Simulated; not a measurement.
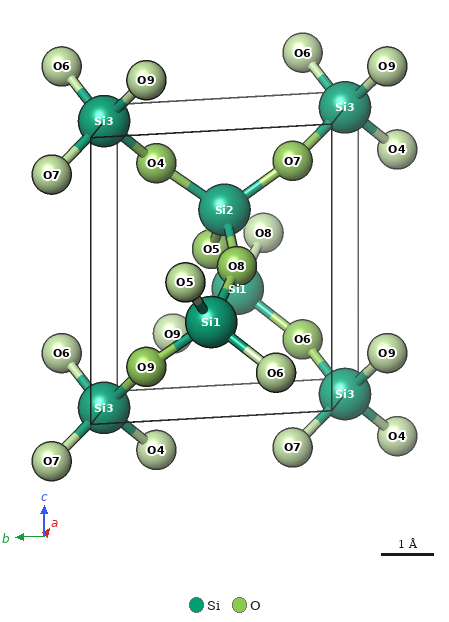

Fig. 1: The structure (ball-and-stick view of the cell of the calculation, seen at an oblique angle; neighbours outside the cell are drawn fainter; atoms are numbered from 1 in the order of the input). An atom can appear more than once, as a periodic image. Near neighbours in the periodic cell (some may lie outside the picture): Si has 4 O at 1.62 Å; O has 2 Si at 1.62 Å.

**Phonon calculation of SiO2**

- system: SiO2 (9 atoms in the cell)
- method: DFT PBE, scalar-relativistic, plane waves, PAW, no spin polarisation

The structure derives from a Materials Project entry. It belongs to a series of runs on one base structure; here: dielectric tensors at the zone centre. Figures and captions count atoms from 1; the log counts them from 0 in places.

**The input**
```yaml
crystal:
  lattice:
    - [5.105377928, 0.0, 0.0]
    - [-2.552688964, 4.4213869816, 0.0]
    - [0.0, 0.0, 5.5850467967]
  atoms:
    - { symbol: Si, position: [0.0, 0.5, 0.3333333333] }
    - { symbol: Si, position: [0.5, 0.5, 0.6666666667] }
    - { symbol: Si, position: [0.5, 0.0, 0.0] }
    - { symbol: O, position: [0.5839605944, 0.7919802972, 0.8333333333] }
    - { symbol: O, position: [0.7919802972, 0.5839605944, 0.5] }
    - { symbol: O, position: [0.7919802972, 0.2080197028, 0.1666666667] }
    - { symbol: O, position: [0.4160394056, 0.2080197028, 0.8333333333] }
    - { symbol: O, position: [0.2080197028, 0.4160394056, 0.5] }
    - { symbol: O, position: [0.2080197028, 0.7919802972, 0.1666666667] }
basis:
  ecutwfc: 420
kpoints:
  mp_grid: { grid: [6, 6, 4] }
hamiltonian:
  xc: pbe
scf:
  occupations: { method: fixed }
output: {}
phonons:
  method: dfpt
  dielectric: true
  rigid_motions: translations
```

Hardware: 4 threads of Arm Neoverse V2, 24 GiB of memory available, shared host.

Command:
```bash
dft run input.yaml --threads 4 --pin off --max-ram 10240MiB --backend cpu --events-out ev --progress --plain --runs-dir out
```

**Output**
```
Engine: dft, aarch64-unknown-linux-gnu
Pseudopotentials: kind: paw
Pseudopotential: Si, paw, valence charge 4, recommended cutoff 420 eV (normal), Si.paw
Pseudopotential: O, paw, valence charge 6, recommended cutoff 420 eV (normal), O.paw
Functional definition: PBE
  parameter kappa = 0.804
  parameter beta = 0.06672455060314922
  exchange = pbe_x(kappa = kappa, mu = beta*pi^2/3)
  correlation = pbe_c(beta = beta)
Crystal: 9 atoms, lattice volume = 126.070 Å³
Basis set: ecut = 420 eV, 2485 PW (Γ), exchange–correlation on 72×72×96 points (8 copies of the dense FFT grid, shifted against one another)
Bands: 33, of which v1, the nominal top of the filled ones, is band 24 counted from 1 (23 counted from 0)
Symmetry: 12 space group operations
k-points: 76 of 144 (irreducible under 1 space group operation, time reversal used)
Non-local potential: Si, projectors of the file, l = 0: 2, l = 1: 2, l = 2: 2
Non-local potential: O, projectors of the file, l = 0: 2, l = 1: 2, l = 2: 1
PAW form: soft (Blöchl's): semilocal exchange-correlation on the pseudo side does not see the compensation charge
PAW one-centre angular grid: Si, 110 points (default); XC on 64 Gauss nodes
PAW one-centre angular grid: O, 110 points (default); XC on 64 Gauss nodes
Initial density: superposition of atomic densities (neutral atoms: chi_scale 0, normalization atom), corrected by the library's trained network
Initial wavefunctions: pseudopotential atomic-orbital guess
Functional: x = pbe(κ = 0.804, μ = 0.2195149727645171), c = pbe(β = 0.06672455060314922)
SCF iter   1: F=—  HF=-5322.190570 eV  |F-HF|=—  |Δ(HF+E_count)|=         —  Δρ=1.76e-3  dr2=2.58e-3  ethr=1.77e-3  ⟨swp⟩=4.8  Hψ=11412  notcnv=0  defer=497
preconditioner: auto → Resta (q_TF=auto, 2.323 Å⁻¹)  ε∞=2.9  [insulator: Δε(μ)=5.539 eV  Ē_g=16.584 eV  n_scr=22 (ndim 8)  ℏωp=22.9 eV  f_vac=0.198  ε∞_Penn≈2.9]
SCF iter   2: F=—  HF=-5322.191935 eV  |F-HF|=—  |Δ(HF+E_count)|=   1.37e-3  Δρ=5.99e-4  dr2=1.97e-4  ethr=5.38e-6  ⟨swp⟩=2.4  Hψ=4664  notcnv=0  defer=530
SCF iter   3: F=—  HF=-5322.192296 eV  |F-HF|=—  |Δ(HF+E_count)|=   3.61e-4  Δρ=2.65e-4  dr2=5.24e-5  ethr=4.10e-7  ⟨swp⟩=2.2  Hψ=3600  notcnv=0  defer=530
SCF iter   4: F=—  HF=-5322.192426 eV  |F-HF|=—  |Δ(HF+E_count)|=   1.30e-4  Δρ=3.91e-5  dr2=2.03e-6  ethr=1.09e-7  ⟨swp⟩=2.0  Hψ=3872  notcnv=0  defer=530
SCF iter   5: F=—  HF=-5322.192430 eV  |F-HF|=—  |Δ(HF+E_count)|=   3.71e-6  Δρ=7.81e-6  dr2=1.29e-7  ethr=4.23e-9  ⟨swp⟩=3.0  Hψ=4777  notcnv=0  defer=318
SCF iter   6: F=—  HF=-5322.192430 eV  |F-HF|=—  |Δ(HF+E_count)|=   1.71e-7  Δρ=1.55e-6  dr2=4.46e-9  ethr=2.68e-10  ⟨swp⟩=2.4  Hψ=3803  notcnv=0  defer=321
SCF iter   7: F=-5322.192430 eV  HF=-5322.192430 eV  |F-HF|=2.29e-10  |Δ(HF+E_count)|=   6.88e-9  Δρ=2.79e-7  dr2=8.99e-11  ethr=1.00e-12  ⟨swp⟩=15.1  Hψ=20009  notcnv=0
SCF 1 converged in 7 iterations: F = -5322.192430 eV  dr2 = 8.99e-11
  greatest PAW one-centre occupation: 0.860 electrons in one spin orbital (limit 2), on the O atom at site 8 (counted from 0), in its partial waves of l = 0
DFPT response loops at Γ: preconditioner auto → none (the input reference at scf.mixing.eps_inf says where Resta's filter doesn't serve); β = 0.50; Broyden in place of MSR1
SCF converged after 7 iterations
Free energy (F): -5322.192430 eV
Harris-Foulkes:  -5322.192430 eV  (|F-HF|=2.29e-10)
Internal energy: -5322.192430 eV  (E = F + TS)
E sigma→0 (E₀):  -5322.192430 eV
Fermi energy:    1.638437 eV
--- Per-component energies (eV) ---
  E_band       = -250.258231
  E_kinetic    = 1204.576653
  E_local      = -3194.435278  (includes V_loc(G=0)·N_el)
  E_nonlocal   = 359.423899
  E_hartree    = 1159.703537
  E_xc         = -611.455077
  E_vxc        = -709.556864  (∫ρ·V_xc dr)
  E_paw        = -2493.639007  (= ΣΔE_a)
  E_vpaw       = -229.689407  (= ΣTr[D̂ρ^β])
  E_aug_tail   = 0.015600  (compensation charges beyond the density's cutoff)
  E_ewald      = -1746.382757
  E_smearing   = -0.000000  (= −TS)
  E_closure    = -0.000000  (closes the sum)
  Σ components = -5322.192430   (vs F -5322.192430, Δ=0.00e0)
--- Band table (eV; the first three rows and the last of 76) ---
  k-point 0: bands = ["-17.6311", "-16.2179", "-16.2179", "-15.6349", "-15.6029", "-15.6029", "-6.8329", "-6.8329", "-4.0229", "-3.7159", "-3.6226", "-3.6226", "-1.1700", "-1.1117", "-1.1117", "-0.8557", "-0.0298", "-0.0211", "-0.0211", "0.6784", "0.6784", "1.2008", "1.2008", "1.4607", "7.1912", "10.4991", "10.4991", "10.7471", "10.7471", "11.4263", "12.5336", "13.7092", "14.4313"]
  k-point 1: bands = ["-17.5222", "-16.7461", "-15.7715", "-15.6291", "-15.6062", "-15.6044", "-7.6749", "-5.7337", "-4.0790", "-3.9821", "-3.9631", "-3.1724", "-1.1833", "-1.0630", "-0.8961", "-0.6960", "-0.2793", "-0.1316", "-0.0471", "0.0665", "0.7254", "1.1657", "1.5240", "1.5761", "7.7422", "10.1931", "10.2382", "10.6724", "11.4154", "11.8085", "12.2336", "13.5029", "13.7240"]
  k-point 2: bands = ["-17.2110", "-17.2110", "-15.6165", "-15.6165", "-15.6057", "-15.5902", "-7.9958", "-4.6825", "-4.6825", "-4.1228", "-4.1228", "-2.9420", "-1.0158", "-1.0158", "-0.7790", "-0.4233", "-0.4233", "-0.3802", "-0.3802", "-0.1194", "0.5295", "1.3512", "1.6367", "1.6367", "9.0150", "9.0150", "10.0652", "11.3151", "11.3151", "12.0992", "12.7472", "12.7472", "13.4262"]
  k-point 75: bands = ["-17.1633", "-16.7486", "-16.2663", "-15.6434", "-15.6274", "-15.6097", "-6.8039", "-5.8491", "-4.9750", "-3.7187", "-3.5437", "-3.3349", "-1.4765", "-1.4585", "-0.8010", "-0.5935", "-0.4180", "0.1807", "0.2993", "0.3677", "0.7569", "0.9370", "0.9654", "1.3126", "9.8922", "10.4904", "10.8535", "11.0222", "11.3751", "11.8322", "12.0196", "12.4553", "12.7230"]
--- Phonons (Γ-DFPT): 4 representative perturbations + reference, on 76 of 144 k-points (Σ response iterations 16) ---
  k mesh reduced under 1 symmetry operation, with k and −k counted as one. Each operation leaves every solved perturbation unchanged. A smaller set is not considered because the run solves the response to a homogeneous field
  ASR residual: 5.096e-4 → 0.000e0 eV/Å²; symmetrization residual: 2.517e-5 eV/Å²
  ASR residual per site (eV/Å²): 1.15e-4 1.15e-4 1.37e-4 3.32e-4 5.10e-4 3.32e-4 3.32e-4 5.10e-4 3.32e-4
  Γ frequencies (cm⁻¹): -53.94 0.00 0.00 0.00 81.45 81.45 234.85 234.85 344.22 374.90 374.90 387.70 390.50 390.50 397.38 416.35 651.51 651.51 748.15 751.16 751.16 1046.99 1046.99 1050.88 1070.77 1157.26 1157.26
  ε∞ (high-frequency dielectric tensor):
        2.358618    -0.000000     0.000000
       -0.000000     2.358618    -0.000000
        0.000000    -0.000000     2.378402
  softest optical mode at Γ: -53.94 cm⁻¹; the repairs (sum rule, projections) moved no ω² at Γ by more than (4.51 cm⁻¹)²
  Born effective charges Z* (e; rows j = field, columns β = displacement):
    site 0:
         3.58414    0.31325   -0.00000
         0.31325    3.22243   -0.00000
        -0.00000    0.00000    3.48674
    site 1:
         3.58414   -0.31325   -0.00000
        -0.31325    3.22243   -0.00000
        -0.00000    0.00000    3.48674
    site 2:
         3.04157   -0.00000   -0.00000
        -0.00000    3.76500   -0.00000
        -0.00000    0.00000    3.48674
    site 3:
        -1.36316    0.58627    0.46426
         0.58627   -2.04013   -0.80412
         0.46623   -0.80753   -1.74337
    site 4:
        -2.37861    0.00000    0.92852
         0.00000   -1.02468   -0.00000
         0.93245    0.00000   -1.74337
    site 5:
        -1.36316   -0.58627   -0.46426
        -0.58627   -2.04013   -0.80412
        -0.46623   -0.80753   -1.74337
    site 6:
        -1.36316    0.58627   -0.46426
         0.58627   -2.04013    0.80412
        -0.46623    0.80753   -1.74337
    site 7:
        -2.37861    0.00000   -0.92852
         0.00000   -1.02468   -0.00000
        -0.93245    0.00000   -1.74337
    site 8:
        -1.36316   -0.58627    0.46426
        -0.58627   -2.04013    0.80412
         0.46623    0.80753   -1.74337
  Z* charge neutrality: 1.000e-4 e pre-enforcement
  k-mesh period / interband length: 22.3 Å / 0.94 Å = 23.68 at k = (0.0000, 0.0000, 0.0000), direct gap 5.731 eV — 14 or more, which is no proof of convergence
  optical modes at Γ without the LO–TO term, one row a degenerate level:
      ω (cm⁻¹)  modes    IR ((D/Å)²/amu)
        -53.94      1             0.0000
         81.45      2             0.0354
        234.85      2             0.0000
        344.22      1             0.0000
        374.90      2             0.0000
        387.70      1             0.0000
        390.50      2            23.1953
        397.38      1            14.8213
        416.35      1             0.0000
        651.51      2             0.0000
        748.15      1             0.0000
        751.16      2             6.7657
       1046.99      2            93.2304
       1050.88      1            48.9586
       1070.77      1             0.0000
       1157.26      2             0.0000
  optical modes at Γ + LO–TO along q̂ = [1.0000, 0.0000, 0.0000]:
      ω (cm⁻¹)  modes    IR ((D/Å)²/amu)
        -53.94      1             0.0000
         81.45      1             0.0177
         81.86      1             0.0048
        234.85      2             0.0000
        344.22      1             0.0000
        374.90      2             0.0000
        387.70      1             0.0000
        390.50      1            11.5977
        397.38      1            14.8213
        416.35      1             0.0000
        458.31      1             5.4185
        651.51      2             0.0000
        748.15      1             0.0000
        751.16      1             3.3829
        762.18      1             1.5682
       1046.99      1            46.6152
       1050.88      1            48.9586
       1070.77      1             0.0000
       1157.26      2             0.0000
       1209.88      1            54.6220
  optical modes at Γ + LO–TO along q̂ = [0.0000, 1.0000, 0.0000]:
      ω (cm⁻¹)  modes    IR ((D/Å)²/amu)
        -53.94      1             0.0000
         81.45      1             0.0177
         81.86      1             0.0048
        234.85      2             0.0000
        344.22      1             0.0000
        374.90      2             0.0000
        387.70      1             0.0000
        390.50      1            11.5977
        397.38      1            14.8213
        416.35      1             0.0000
        458.31      1             5.4185
        651.51      2             0.0000
        748.15      1             0.0000
        751.16      1             3.3829
        762.18      1             1.5682
       1046.99      1            46.6152
       1050.88      1            48.9586
       1070.77      1             0.0000
       1157.26      2             0.0000
       1209.88      1            54.6220
  optical modes at Γ + LO–TO along q̂ = [0.0000, 0.0000, 1.0000]:
      ω (cm⁻¹)  modes    IR ((D/Å)²/amu)
        -53.94      1             0.0000
         81.45      2             0.0354
        234.85      2             0.0000
        344.22      1             0.0000
        374.90      2             0.0000
        387.70      1             0.0000
        390.50      2            23.1953
        416.35      1             0.0000
        482.94      1             7.3821
        651.51      2             0.0000
        748.15      1             0.0000
        751.16      2             6.7657
       1046.99      2            93.2304
       1070.77      1             0.0000
       1157.26      2             0.0000
       1217.67      1            56.3978
```

**Summary**

- outcome: converged
- space group (tolerance 0.01 Å): P6₄22 (181)
- electrons treated: 48
- free energy: −5322.1924 eV
- Fermi energy: 1.638 eV
- gap on the k-point mesh: 5.55 eV
- ε∞ (xx, yy, zz): 2.36, 2.36, 2.38
- wall time: 62 s (CPU time 3.9 min)
- peak memory: 1.5 GiB
